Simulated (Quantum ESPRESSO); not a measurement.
# X-ray absorption near the Cu K edge of ZnCu with and without a core hole

ZnCu, cubic, space group Pm3̄m (No. 221); a = 2.945 Å. Nearest to the absorbing atom are eight Zn at 2.55 Å and six Cu at 2.94 Å. The Cu K edge was computed with PBE in Quantum ESPRESSO's XSpectra, from dipole transitions into the empty bands. The lines are broadened by a Lorentzian of 0.78 eV half width that widens to 1.75 eV at 25 eV.

Both curves are for the same site and scaled to the same mean over the first 20 eV, so a change of the whole doesn't show. Each counts energy from its own Fermi level.

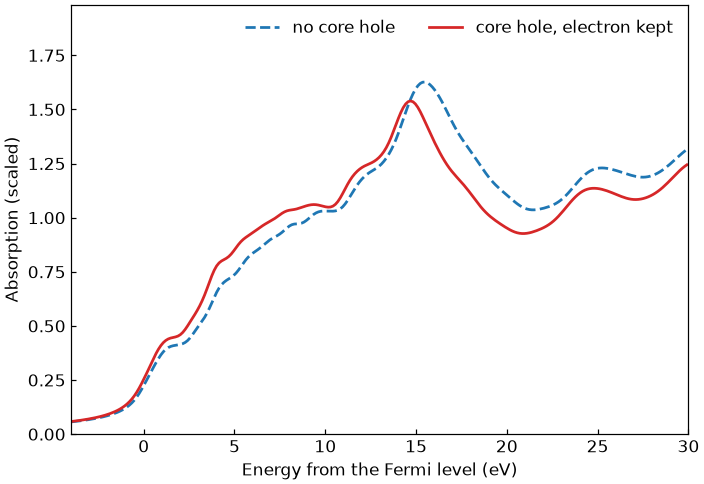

With the hole, the first 6 eV of the scaled curve hold 15 % more weight than without it. Point by point the curves differ by up to 16 % of the greatest height. A strong maximum moves from 15.5 to 14.7 eV. The holes repeat every 5.9 Å, close enough that they may still act on each other.

Measured cost of the runs behind these results (PBE, ZnCu, cutoff 60 Ry), all on 4 MPI ranks of Arm Neoverse V2, shared host:

| program | run | atoms | k-mesh | core hole | wall time |
| --- | --- | --- | --- | --- | --- |
| Quantum ESPRESSO's pw.x | SCF | 2 | 9×9×9 | – | 4.8 s |
| Quantum ESPRESSO's xspectra.x | absorption spectrum | 2 | 8×8×8 | – | 14 s |
| Quantum ESPRESSO's pw.x | SCF | 16 | 5×5×5 | XCH | 2.3 min |
| Quantum ESPRESSO's xspectra.x | absorption spectrum | 16 | 4×4×4 | XCH | 1.9 min |

Each time is that of one step. Some steps read the files of earlier runs, which need not all be listed here.

[This study's Quantum ESPRESSO runs used version 7.5.]
